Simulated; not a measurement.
# Counting the atoms in a cell of CdSe

CdSe in the cubic space group F4̄3m; a = 6.134 Å. This is the relaxed structure, by r²SCAN.

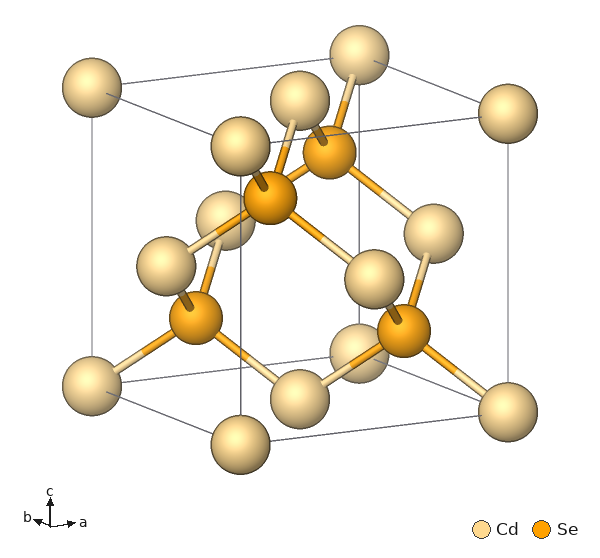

The picture shows more atoms than one cell owns: a corner is shared by eight cells, an edge by four and a face by two. That gives:

| element | place | drawn | share of each | atoms |
| --- | --- | --- | --- | --- |
| Cd | at a corner | 8 | 1/8 | 1 |
| Cd | on a face | 6 | 1/2 | 3 |
| Se | inside | 4 | 1 | 4 |

So the cell holds 4 Cd and 4 Se, which is four formula units of CdSe.

Its volume is 230.79 Å³ and the atoms in it weigh 765.54 u, so the density is 765.54 × 1.6605 / 230.79 = 5.51 g/cm³.

Measured cost: 3.1 s on 4 threads of Arm Neoverse V2, shared host (cell relaxation, r2SCAN, CdSe, 2 atoms, k-mesh 6×6×6, cutoff 500 eV).
